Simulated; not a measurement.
# PH (quintet): inputs that go wrong

2 inputs are run for PH (quintet) as typed; the log has to tell whether the result can be used and what must change.

Method: the settings change from run to run; program: unnamed code, Gaussian basis.

12 further runs of the same task are left out: 6 that didn't finish, 6 set aside as unsound or not needed.

**1. The system**

The geometry is a PBE0/def2-TZVPD stationary point (not a proven minimum) of the parent state, kept for this charge and spin.

2 atoms, charge 0, spin multiplicity 5.

Atoms are counted from 1 here; the program's logs count them from 0.

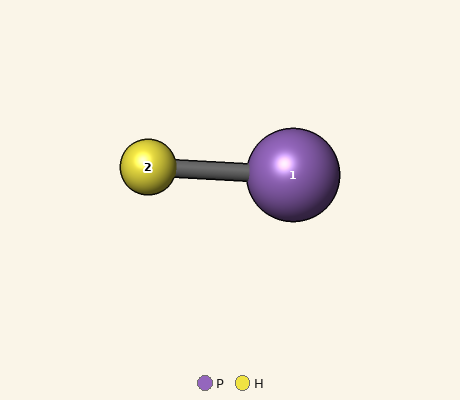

The geometry (phosphorus purple, hydrogen yellow); atoms are numbered from 1 in the order of the file.

As a file:

```
P     0.0000    0.0000    0.0000
H     0.0000    0.0000    1.5586
```

**2. Input 1**

Contents of in.yaml:

```yaml
crystal:
  periodic: [false, false, false]
  atoms:
    - {symbol: P, position_ang: [0.000000, 0.300000, 1.858600]}
    - {symbol: H, position_ang: [0.000000, 0.000000, 1.558600]}
basis:
  gaussian: {orbitals: "6-31++G**"}
magnetization: {spin_polarized: false, initial_magnetization: 4}
correlation: {method: mp2, electrons: outside_noble_gas}
output: {forces: true}
```

Started as:

```bash
dft run in.yaml --threads 1 --pin off --events-out ev --progress --plain --max-ram 2393MiB
```

Log:

```text
Functional definition: HF
  name "HF"
  cite "Fock, Z. Phys. 61, 126 (1930) doi:10.1007/BF01340294"
  parent pbe
  exchange = exact_x
  correlation = 0
249 factors; integrals over basis functions are off by at most 2.7e-4 eV
mean field evaluation 1: about -9183.9219 eV, gradient 1.5e1 eV
mean field evaluation 2: about -9183.9287 eV, gradient 1.5e1 eV
mean field evaluation 4: about -9185.6251 eV, gradient 1.1e0 eV
mean field evaluation 8: about -9185.6570 eV, gradient 2.6e-3 eV
mean field evaluation 16: about -9185.6541 eV, gradient 3.1e-1 eV
a density is far from that of the atoms, so the factors are made again for it
261 factors; integrals over basis functions are off by at most 2.6e-4 eV
mean field evaluation 32: about -9183.9288 eV, gradient 1.5e1 eV
mean field -9185.65714846 eV, -337.5666739439 hartree, gradient 3.2e-6 eV, S^2 6.000000; 5 other end points of the search recorded, 0 dependent functions left out
mean field evaluation 64: about -9185.6706 eV, gradient 1.3e-2 eV
5 core orbitals not correlated: weight in the atoms' cores, before any rotation towards them, 0.998 or more for the frozen orbitals, at most 0.000 for the correlated occupied ones
reference -9185.65714846 eV, -337.5666739439 hartree; 5, 1 occupied and 19, 23 virtual orbitals, 261 factors
second order -1.90583970 eV of doubles, -0.00835653 eV of singles
the calculation of the forces begins
Total energy: -9187.57134469 eV, -337.6370193580 hartree
Atom 0 at     0.000000     0.300000     1.858600 Å, force     0.000000   334.869549   334.869549 eV/Å
Atom 1 at     0.000000     0.000000     1.558600 Å, force    -0.000000  -334.869549  -334.869549 eV/Å
Dipole moment:     0.000000     0.369765     0.369765 e Å
```

It took 0.36 s on 1 thread of Arm Neoverse V1, shared host.

What is wrong: The run converged, which proves nothing about the input. One atom lies on top of another. The shortest distance is 0.42 Å, against 1.56 Å in the geometry of step 1. Its energy belongs to another geometry. To mend it, restore its position.

**3. Input 2**

Contents of in.yaml:

```yaml
crystal:
  periodic: [false, false, false]
  atoms:
    - {symbol: P, position_ang: [0.000000, 0.000000, 0.000000]}
    - {symbol: H, position_ang: [0.000000, 0.000000, 1.558600]}
basis:
  gaussian: {orbitals: "6-31++G**"}
magnetization: {spin_polarized: false, initial_magnetization: 4}
correlation: {method: ccsd(t), electrons: outside_noble_gas}
```

The command is unchanged.

Log:

```text
Error: YAML parse error: error: line 9 column 23: unknown variant `ccsd(t)`, expected one of mp2, rpa, ccsd, ccsd_t, bccd, bccd_t, ccsdt, ccsdt_q, ccsdt_q_b, ccsdtq, fci, sc_nevpt2, fic_nevpt4_sd, fic_mrcisd_q, fic_mrcisd_q_relaxed
 --> <input>:9:23
  |
7 |   gaussian: {orbitals: "6-31++G**"}
8 | magnetization: {spin_polarized: false, initial_magnetization: 4}
9 | correlation: {method: ccsd(t), electrons: outside_noble_gas}
  |                       ^ unknown variant `ccsd(t)`, expected one of mp2, rpa, ccsd, ccsd_t, bccd, bccd_t, ccsdt, ccsdt_q, ccsdt_q_b, ccsdtq, fci, sc_nevpt2, fic_nevpt4_sd, fic_mrcisd_q, fic_mrcisd_q_relaxed
```

It took 0.03 s on 1 thread of Arm Neoverse V1, shared host.

What is wrong: The run was refused. The method's name isn't one that the program knows. Fix: name one from the list in the message.

**4. How the runs ended**

```
input                  level      ended                                               cause    time
    1  MP2 on ROHF/6-31++G**  converged                     one atom lies on top of another  0.36 s
    2    'ccsd(t)'/6-31++G**    refused  the method's name isn't one that the program knows  0.03 s
```

1 converged, 1 refused. The input that converges on a wrong geometry or spin is the dangerous one: no error points at it, so geometry and ⟨S²⟩ have to be checked.
